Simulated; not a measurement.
# AlGaN2: a Al vacancy, part 2 of 3

Aim: put a Al vacancy into a supercell of AlGaN2 (P-4m2 host), relax it, and see where its spin, its levels and any extra charge sit.

DFT PBE, scalar-relativistic, plane waves, PAW. Earlier steps stand in the parts before.

### 4 The neutral defect

The input, input.yaml:

```yaml
crystal:
  lattice:
    - [-6.281754, -6.281754, 0.0]
    - [6.281754, -6.281754, 0.0]
    - [0.0, 6.281754, 8.847676]
  atoms:
    - { symbol: Al, position: [0.87508012, 0.1250572833, 0.7492595611] }
    - { symbol: Al, position: [0.8741983091, 0.6255590166, 0.7502455214] }
    - { symbol: Al, position: [0.3746291535, 0.124641947, 0.2497273872] }
    - { symbol: Al, position: [0.6246082006, 0.3746337781, 0.7497519986] }
    - { symbol: Al, position: [0.8746558444, 0.6246478449, 0.2497424563] }
    - { symbol: Al, position: [0.375546649, 0.1242101835, 0.750224183] }
    - { symbol: Al, position: [0.6247661036, 0.3777296482, 0.2529796128] }
    - { symbol: Al, position: [0.3737433117, 0.6237054072, 0.7492337507] }
    - { symbol: Al, position: [0.6215560493, 0.8715234335, 0.2464907346] }
    - { symbol: Al, position: [0.1243802498, 0.3743743955, 0.7492003022] }
    - { symbol: Al, position: [0.3745517179, 0.6245932483, 0.249738994] }
    - { symbol: Al, position: [0.6249092785, 0.8749210958, 0.7502767245] }
    - { symbol: Al, position: [0.1243434522, 0.3743606469, 0.246559122] }
    - { symbol: Al, position: [0.1275939834, 0.8749028648, 0.2528988334] }
    - { symbol: Al, position: [0.1246233232, 0.8745950482, 0.7497554632] }
    - { symbol: Ga, position: [-0.0004603689, 0.0020045351, -0.0001878331] }
    - { symbol: Ga, position: [0.0021380289, -0.0002982042, 0.4998275868] }
    - { symbol: Ga, position: [-0.0027423902, 0.4995028134, 0.4996845821] }
    - { symbol: Ga, position: [0.4996405264, -0.0028242478, -0.0003462679] }
    - { symbol: Ga, position: [0.749687767, 0.2521675183, 0.4998241152] }
    - { symbol: Ga, position: [-0.0005075318, 0.5001346853, -0.0009056792] }
    - { symbol: Ga, position: [0.5007515346, -0.0002172312, 0.5003730703] }
    - { symbol: Ga, position: [0.7520743049, 0.2495529754, -0.0003145616] }
    - { symbol: Ga, position: [0.4991064416, 0.5001695666, 0.5003836787] }
    - { symbol: Ga, position: [0.7472863406, 0.7497752825, -0.0002320219] }
    - { symbol: Ga, position: [0.2495183493, 0.2472911905, 0.4996901065] }
    - { symbol: Ga, position: [0.4991240429, 0.4984934999, -0.0008994586] }
    - { symbol: Ga, position: [0.7497503776, 0.7507690367, 0.5003771785] }
    - { symbol: Ga, position: [0.2500979658, 0.2494936812, -0.000902445] }
    - { symbol: Ga, position: [0.2484977682, 0.7491068414, -0.0008926239] }
    - { symbol: Ga, position: [0.2501448202, 0.7491262114, 0.5003722002] }
    - { symbol: "N", position: [0.8023792276, 0.0523806409, 0.3820112224], spin: 0.44 }
    - { symbol: "N", position: [0.8095172735, 0.0594640438, 0.8681826918] }
    - { symbol: "N", position: [0.5586216061, 0.3100723356, 0.3696516623] }
    - { symbol: "N", position: [0.8086348021, 0.5586506093, 0.8682729456] }
    - { symbol: "N", position: [0.3105821092, 0.0591412829, 0.3696269068] }
    - { symbol: "N", position: [0.5590958564, 0.3091511894, 0.868273843] }
    - { symbol: "N", position: [0.8091436607, 0.5606175434, 0.3696713851] }
    - { symbol: "N", position: [0.3086104381, 0.0586434306, 0.8682442759] }
    - { symbol: "N", position: [0.5582396425, 0.8082466877, 0.8681991445] }
    - { symbol: "N", position: [0.078634601, 0.3286695164, 0.3816718442], spin: 0.43 }
    - { symbol: "N", position: [0.3087706902, 0.5587745393, 0.8686460576] }
    - { symbol: "N", position: [0.5585932953, 0.8086150351, 0.3690772927] }
    - { symbol: "N", position: [0.0594198291, 0.3094220441, 0.8686351919] }
    - { symbol: "N", position: [0.3098785011, 0.5598999812, 0.3690589806] }
    - { symbol: "N", position: [0.0591617635, 0.8091138559, 0.8682937829] }
    - { symbol: "N", position: [0.0600616613, 0.8086198916, 0.3696568999] }
    - { symbol: "N", position: [0.939799394, 0.4410816312, 0.6312940868] }
    - { symbol: "N", position: [0.69010461, 0.1905857592, 0.6312304633] }
    - { symbol: "N", position: [0.9401519091, 0.440674585, 0.1298537486] }
    - { symbol: "N", position: [0.6701893435, 0.1968628759, 0.1175327348], spin: 0.44 }
    - { symbol: "N", position: [0.9467188299, 0.9205647984, 0.1177833796], spin: 0.43 }
    - { symbol: "N", position: [0.4406415619, 0.4401340437, 0.6312026204] }
    - { symbol: "N", position: [0.6892221658, 0.6886932131, 0.1298315162] }
    - { symbol: "N", position: [0.9405820413, 0.9400584375, 0.6312187338] }
    - { symbol: "N", position: [0.1910453699, 0.1897854735, 0.6312776135] }
    - { symbol: "N", position: [0.4392809095, 0.440629028, 0.1304007234] }
    - { symbol: "N", position: [0.6898380819, 0.6905240625, 0.6308264479] }
    - { symbol: "N", position: [0.1906716539, 0.1901140184, 0.1298165868] }
    - { symbol: "N", position: [0.4386991494, 0.939212792, 0.1298162463] }
    - { symbol: "N", position: [0.1906028271, 0.6893324305, 0.1304171607] }
    - { symbol: "N", position: [0.4404897668, 0.93984073, 0.6308140511] }
    - { symbol: "N", position: [0.1901314483, 0.6906244112, 0.6312049482] }
magnetization:
  spin_polarized: true
basis:
  ecutwfc: 420
  fft_grid_basis: typed
kpoints:
  mp_grid: { grid: [2, 2, 2] }
hamiltonian:
  xc: pbe
  pseudopotentials: { kind: paw }
scf:
  occupations: { method: gaussian, width: 0.05 }
output:
  forces: true
  stress: false
  eigenvalues: true
  bader: true
  write_density: true
  volumetric_format: npy
  populations: true
```

Started as:

```sh
$ dft run input.yaml --threads 8 --pin off --max-ram 16384MiB --backend cpu --events-out ev --progress --plain --runs-dir out
```

The program printed, cut to the lines that bear on the results:

```text
Warning: RAYON_NUM_THREADS=8 ignored (pool sized by the plan → 8); use --threads N
[...]
Pseudopotentials: kind: paw
Pseudopotential: Al, paw, valence charge 3, recommended cutoff 420 eV (normal), Al.paw
Pseudopotential: Ga, paw, valence charge 13, recommended cutoff 420 eV (normal), Ga.paw
Pseudopotential: N, paw, valence charge 5, recommended cutoff 420 eV (normal), N.paw
Functional definition: PBE
[...]
Crystal: 63 atoms, lattice volume = 698.266 Å³
[...]
    52      N     -1.9685     0.0052     0.0471
    53      N     -1.9844     0.0054    -0.0015
    54      N     -1.9682     0.0052     0.0475
    55      N     -1.9778     0.0055     0.0034
    56      N     -1.9630     0.0054     0.0415
    57      N     -1.9825     0.0052     0.0036
    58      N     -1.9842     0.0054    -0.0016
    59      N     -1.9843     0.0054    -0.0015
    60      N     -1.9630     0.0054     0.0413
    61      N     -1.9825     0.0052     0.0036
    62      N     -1.9683     0.0052     0.0474
  estimated error of the sums over rays = 5.7e-4 e
```

It took 2.4 min on 8 threads of Arm Neoverse V2, shared host; peak memory 7.2 GiB.

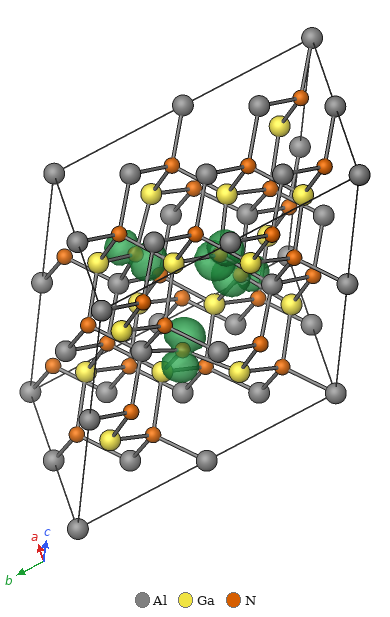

Spin density (up less down): green surfaces at +0.1 (nothing reaches −0.1) e/Å³, in the supercell (defect at the centre) seen at an oblique angle.

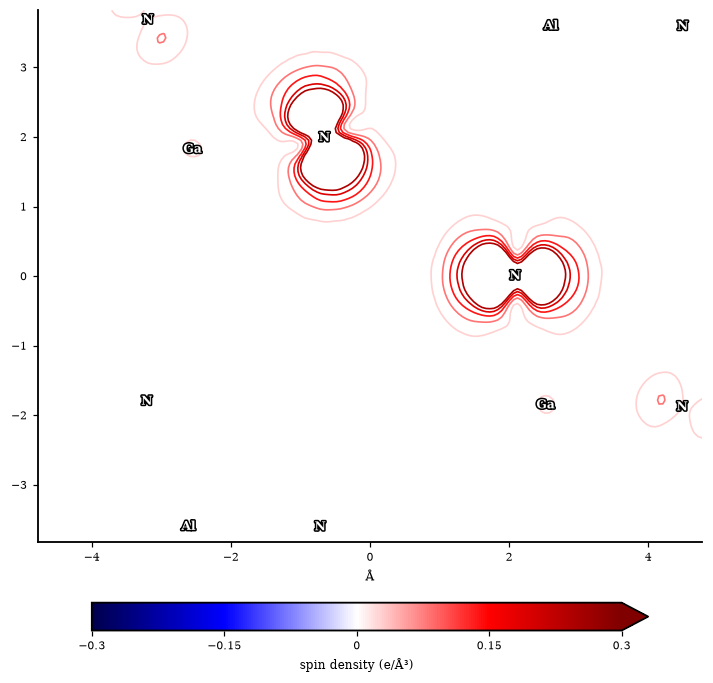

Also shown: a map on a plane through the defect site (centre) and two of its neighbours.

*What does the spin density show?*

- The supercell carries 3.0 μB.
- The unpaired spin is localised: about 80 % lies on the atoms within 3.2 Å of the site, which are 25 % of all atoms; mostly on four N atoms 2.1 Å from the site (80 % together).

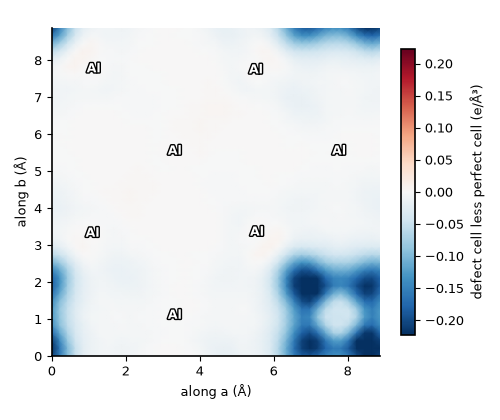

Density of the defect cell less that of the perfect one in a lattice plane of the grid's cell (edges 8.88 and 8.88 Å, at 0.246 of the third edge), which holds Al; moved atoms show as pairs of gain and loss.

### 5 Energy-resolved densities of the defect cell

input.yaml, as its differences from that of step 4:

```diff
@@ -40,7 +40,7 @@
     - { symbol: "N", position: [0.5586216061, 0.3100723356, 0.3696516623] }
-    - { symbol: "N", position: [0.8086348021, 0.5586506093, 0.8682729456] }
+    - { symbol: "N", position: [0.8086348021, 0.5586506093, 0.8682729456], spin: 0.04 }
     - { symbol: "N", position: [0.3105821092, 0.0591412829, 0.3696269068] }
-    - { symbol: "N", position: [0.5590958564, 0.3091511894, 0.868273843] }
+    - { symbol: "N", position: [0.5590958564, 0.3091511894, 0.868273843], spin: 0.04 }
     - { symbol: "N", position: [0.8091436607, 0.5606175434, 0.3696713851] }
-    - { symbol: "N", position: [0.3086104381, 0.0586434306, 0.8682442759] }
+    - { symbol: "N", position: [0.3086104381, 0.0586434306, 0.8682442759], spin: 0.04 }
     - { symbol: "N", position: [0.5582396425, 0.8082466877, 0.8681991445] }
@@ -48,9 +48,9 @@
     - { symbol: "N", position: [0.3087706902, 0.5587745393, 0.8686460576] }
-    - { symbol: "N", position: [0.5585932953, 0.8086150351, 0.3690772927] }
+    - { symbol: "N", position: [0.5585932953, 0.8086150351, 0.3690772927], spin: 0.03 }
     - { symbol: "N", position: [0.0594198291, 0.3094220441, 0.8686351919] }
-    - { symbol: "N", position: [0.3098785011, 0.5598999812, 0.3690589806] }
-    - { symbol: "N", position: [0.0591617635, 0.8091138559, 0.8682937829] }
+    - { symbol: "N", position: [0.3098785011, 0.5598999812, 0.3690589806], spin: 0.03 }
+    - { symbol: "N", position: [0.0591617635, 0.8091138559, 0.8682937829], spin: 0.04 }
     - { symbol: "N", position: [0.0600616613, 0.8086198916, 0.3696568999] }
     - { symbol: "N", position: [0.939799394, 0.4410816312, 0.6312940868] }
-    - { symbol: "N", position: [0.69010461, 0.1905857592, 0.6312304633] }
+    - { symbol: "N", position: [0.69010461, 0.1905857592, 0.6312304633], spin: 0.04 }
     - { symbol: "N", position: [0.9401519091, 0.440674585, 0.1298537486] }
@@ -58,7 +58,7 @@
     - { symbol: "N", position: [0.9467188299, 0.9205647984, 0.1177833796], spin: 0.43 }
-    - { symbol: "N", position: [0.4406415619, 0.4401340437, 0.6312026204] }
+    - { symbol: "N", position: [0.4406415619, 0.4401340437, 0.6312026204], spin: 0.04 }
     - { symbol: "N", position: [0.6892221658, 0.6886932131, 0.1298315162] }
-    - { symbol: "N", position: [0.9405820413, 0.9400584375, 0.6312187338] }
+    - { symbol: "N", position: [0.9405820413, 0.9400584375, 0.6312187338], spin: 0.04 }
     - { symbol: "N", position: [0.1910453699, 0.1897854735, 0.6312776135] }
-    - { symbol: "N", position: [0.4392809095, 0.440629028, 0.1304007234] }
+    - { symbol: "N", position: [0.4392809095, 0.440629028, 0.1304007234], spin: 0.03 }
     - { symbol: "N", position: [0.6898380819, 0.6905240625, 0.6308264479] }
@@ -66,5 +66,5 @@
     - { symbol: "N", position: [0.4386991494, 0.939212792, 0.1298162463] }
-    - { symbol: "N", position: [0.1906028271, 0.6893324305, 0.1304171607] }
+    - { symbol: "N", position: [0.1906028271, 0.6893324305, 0.1304171607], spin: 0.03 }
     - { symbol: "N", position: [0.4404897668, 0.93984073, 0.6308140511] }
-    - { symbol: "N", position: [0.1901314483, 0.6906244112, 0.6312049482] }
+    - { symbol: "N", position: [0.1901314483, 0.6906244112, 0.6312049482], spin: 0.04 }
 magnetization:
@@ -81,2 +81,3 @@
   occupations: { method: gaussian, width: 0.05 }
+  n_extra_bands: 24
 output:
@@ -85,5 +86,20 @@
   eigenvalues: true
-  bader: true
-  write_density: true
+  bader: false
+  write_density: false
   volumetric_format: npy
   populations: true
+  band_densities:
+    - { e_range: [-0.94, -0.33] }
+    - { e_range: [0.33, 0.94] }
+    - { e_range: [0.31, 0.57] }
+  dos:
+    e_range: [-30, 8]
+    de: 0.02
+    method: { smearing: { sigma: 0.03, scheme: gaussian } }
+    projected: { site_lists: { Al: [Al], Ga: [Ga], "N": ["N"] } }
+checkpoint:
+  read: start.run
+  write: ck
+  compress: false
+  write_wavefunctions: false
+  write_every: 100000
```

Started as:

```sh
$ dft run input.yaml --threads 8 --pin off --max-ram 16384MiB --backend cpu --events-out ev --progress --plain --runs-dir out
```

The program printed, cut to the lines that bear on the results:

```text
Warning: the band count 231 (scf.n_extra_bands) hosts the net moment |M| = 2.1800 μB (N_el = 413) but caps the reachable moment at 2·n_bands − N_el = 49.0000 μB, below the 271 bands that the automatic rule leaves for it — a moment growing past the seed, or the majority channel's smearing [...]
Warning: checkpoint.read: spin seed differs: saved 1bb734c60b13…, current b01a4c651f38…; the loaded state replaces the seed-built initial guess (but the starting_ns of a DFT+U solve that opens without the state's occupation matrices), so the run may converge into the producing seed's [...]
Warning: RAYON_NUM_THREADS=8 ignored (pool sized by the plan → 8); use --threads N
[...]
    51      N      5.6470     0.6390
    52      N      5.8667     0.0498
    53      N      5.8760    -0.0005
    54      N      5.8666     0.0502
    55      N      5.8721     0.0050
    56      N      5.8643     0.0418
    57      N      5.8716     0.0041
    58      N      5.8759    -0.0005
    59      N      5.8759    -0.0005
    60      N      5.8643     0.0416
    61      N      5.8716     0.0041
    62      N      5.8666     0.0501
  spilling = 0.003682 (of n_electrons = 413.000000)
--- Band densities, each state counted as filled ---
  window                                       electrons  max residual (eV)  cut levels
  e_range: [-0.94, -0.33]            6.750000 + 6.375000             1.3e-6           0
  e_range: [0.33, 0.94]              0.000000 + 3.000000             1.7e-5           0
  e_range: [0.31, 0.57]              0.000000 + 3.000000             1.7e-5           0
```

It took 39 s on 8 threads of Arm Neoverse V2, shared host; peak memory 6.7 GiB.

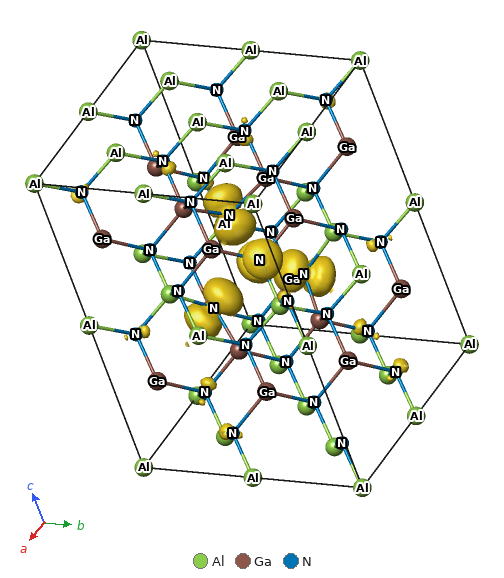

Density of the Kohn–Sham states between +0.31 and +0.57 eV from the Fermi level, scaled to one electron: yellow surface at 0.015 1/Å³, in the supercell (defect at the centre) seen at an oblique angle.

*Is this a localised defect state, and where does it sit?*

The state is localised: about 75 % lies on the atoms within 3.2 Å of the site, which are 25 % of all atoms; mostly on four N atoms 2.1 Å from the site (70 % together). Its character is N 2p (95 %). The window holds 3 spin-orbitals, empty, all of one spin. The perfect supercell's gap is 2.8 eV at this level.

### 6 The defect with charge -1

input.yaml, as its differences from that of step 5:

```diff
@@ -40,7 +40,7 @@
     - { symbol: "N", position: [0.5586216061, 0.3100723356, 0.3696516623] }
-    - { symbol: "N", position: [0.8086348021, 0.5586506093, 0.8682729456], spin: 0.04 }
+    - { symbol: "N", position: [0.8086348021, 0.5586506093, 0.8682729456] }
     - { symbol: "N", position: [0.3105821092, 0.0591412829, 0.3696269068] }
-    - { symbol: "N", position: [0.5590958564, 0.3091511894, 0.868273843], spin: 0.04 }
+    - { symbol: "N", position: [0.5590958564, 0.3091511894, 0.868273843] }
     - { symbol: "N", position: [0.8091436607, 0.5606175434, 0.3696713851] }
-    - { symbol: "N", position: [0.3086104381, 0.0586434306, 0.8682442759], spin: 0.04 }
+    - { symbol: "N", position: [0.3086104381, 0.0586434306, 0.8682442759] }
     - { symbol: "N", position: [0.5582396425, 0.8082466877, 0.8681991445] }
@@ -48,9 +48,9 @@
     - { symbol: "N", position: [0.3087706902, 0.5587745393, 0.8686460576] }
-    - { symbol: "N", position: [0.5585932953, 0.8086150351, 0.3690772927], spin: 0.03 }
+    - { symbol: "N", position: [0.5585932953, 0.8086150351, 0.3690772927] }
     - { symbol: "N", position: [0.0594198291, 0.3094220441, 0.8686351919] }
-    - { symbol: "N", position: [0.3098785011, 0.5598999812, 0.3690589806], spin: 0.03 }
-    - { symbol: "N", position: [0.0591617635, 0.8091138559, 0.8682937829], spin: 0.04 }
+    - { symbol: "N", position: [0.3098785011, 0.5598999812, 0.3690589806] }
+    - { symbol: "N", position: [0.0591617635, 0.8091138559, 0.8682937829] }
     - { symbol: "N", position: [0.0600616613, 0.8086198916, 0.3696568999] }
     - { symbol: "N", position: [0.939799394, 0.4410816312, 0.6312940868] }
-    - { symbol: "N", position: [0.69010461, 0.1905857592, 0.6312304633], spin: 0.04 }
+    - { symbol: "N", position: [0.69010461, 0.1905857592, 0.6312304633] }
     - { symbol: "N", position: [0.9401519091, 0.440674585, 0.1298537486] }
@@ -58,7 +58,7 @@
     - { symbol: "N", position: [0.9467188299, 0.9205647984, 0.1177833796], spin: 0.43 }
-    - { symbol: "N", position: [0.4406415619, 0.4401340437, 0.6312026204], spin: 0.04 }
+    - { symbol: "N", position: [0.4406415619, 0.4401340437, 0.6312026204] }
     - { symbol: "N", position: [0.6892221658, 0.6886932131, 0.1298315162] }
-    - { symbol: "N", position: [0.9405820413, 0.9400584375, 0.6312187338], spin: 0.04 }
+    - { symbol: "N", position: [0.9405820413, 0.9400584375, 0.6312187338] }
     - { symbol: "N", position: [0.1910453699, 0.1897854735, 0.6312776135] }
-    - { symbol: "N", position: [0.4392809095, 0.440629028, 0.1304007234], spin: 0.03 }
+    - { symbol: "N", position: [0.4392809095, 0.440629028, 0.1304007234] }
     - { symbol: "N", position: [0.6898380819, 0.6905240625, 0.6308264479] }
@@ -66,7 +66,8 @@
     - { symbol: "N", position: [0.4386991494, 0.939212792, 0.1298162463] }
-    - { symbol: "N", position: [0.1906028271, 0.6893324305, 0.1304171607], spin: 0.03 }
+    - { symbol: "N", position: [0.1906028271, 0.6893324305, 0.1304171607] }
     - { symbol: "N", position: [0.4404897668, 0.93984073, 0.6308140511] }
-    - { symbol: "N", position: [0.1901314483, 0.6906244112, 0.6312049482], spin: 0.04 }
+    - { symbol: "N", position: [0.1901314483, 0.6906244112, 0.6312049482] }
 magnetization:
   spin_polarized: true
+total_charge: -1
 basis:
@@ -81,3 +82,2 @@
   occupations: { method: gaussian, width: 0.05 }
-  n_extra_bands: 24
 output:
@@ -86,20 +86,5 @@
   eigenvalues: true
-  bader: false
-  write_density: false
+  bader: true
+  write_density: true
   volumetric_format: npy
   populations: true
-  band_densities:
-    - { e_range: [-0.94, -0.33] }
-    - { e_range: [0.33, 0.94] }
-    - { e_range: [0.31, 0.57] }
-  dos:
-    e_range: [-30, 8]
-    de: 0.02
-    method: { smearing: { sigma: 0.03, scheme: gaussian } }
-    projected: { site_lists: { Al: [Al], Ga: [Ga], "N": ["N"] } }
-checkpoint:
-  read: start.run
-  write: ck
-  compress: false
-  write_wavefunctions: false
-  write_every: 100000
```

Started as:

```sh
$ dft run input.yaml --threads 8 --pin off --max-ram 16384MiB --backend cpu --events-out ev --progress --plain --runs-dir out
```

The program printed, cut to the lines that bear on the results:

```text
Warning: RAYON_NUM_THREADS=8 ignored (pool sized by the plan → 8); use --threads N
[...]
Pseudopotentials: kind: paw
Pseudopotential: Al, paw, valence charge 3, recommended cutoff 420 eV (normal), Al.paw
Pseudopotential: Ga, paw, valence charge 13, recommended cutoff 420 eV (normal), Ga.paw
Pseudopotential: N, paw, valence charge 5, recommended cutoff 420 eV (normal), N.paw
Functional definition: PBE
[...]
Crystal: 63 atoms, lattice volume = 698.266 Å³
[...]
    52      N     -1.9895     0.0052     0.0265
    53      N     -1.9921     0.0054    -0.0018
    54      N     -1.9892     0.0052     0.0270
    55      N     -1.9922     0.0054     0.0009
    56      N     -1.9763     0.0054     0.0275
    57      N     -1.9924     0.0052     0.0013
    58      N     -1.9919     0.0054    -0.0018
    59      N     -1.9920     0.0054    -0.0018
    60      N     -1.9763     0.0054     0.0272
    61      N     -1.9925     0.0052     0.0013
    62      N     -1.9894     0.0052     0.0266
  estimated error of the sums over rays = 5.9e-4 e
```

It took 2.6 min on 8 threads of Arm Neoverse V2, shared host; peak memory 7.2 GiB.

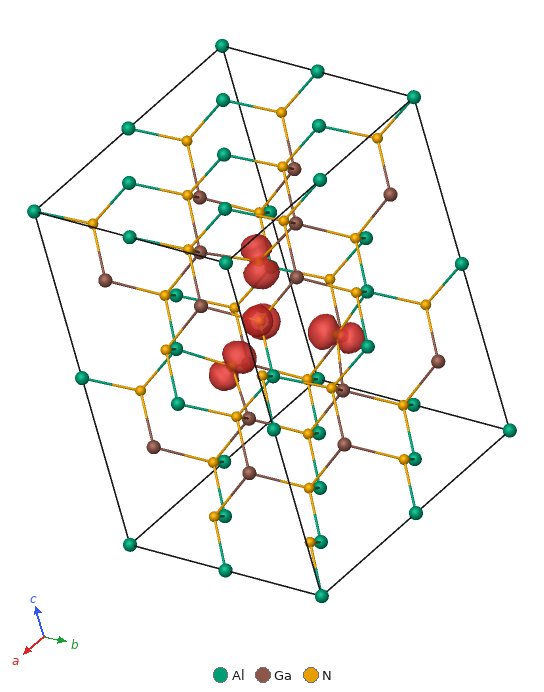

Spin density (up less down): red surfaces at +0.1 (nothing reaches −0.1) e/Å³, in the supercell (defect at the centre) seen at an oblique angle.

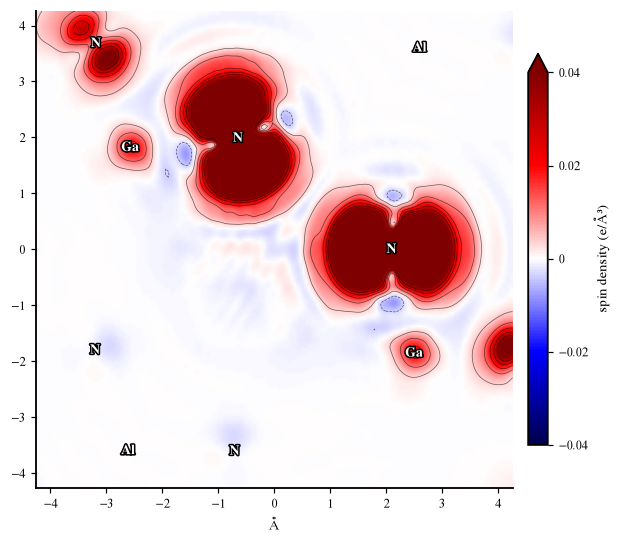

The same field as a map on a plane through the defect site (centre) and two of its neighbours.

*What does the spin density show?*

The supercell carries 2.0 μB. The unpaired spin is localised: about 85 % lies on the atoms within 3.2 Å of the site, which are 25 % of all atoms; mostly on four N atoms 2.1 Å from the site (85 % together).

[end of part 2 of 3]
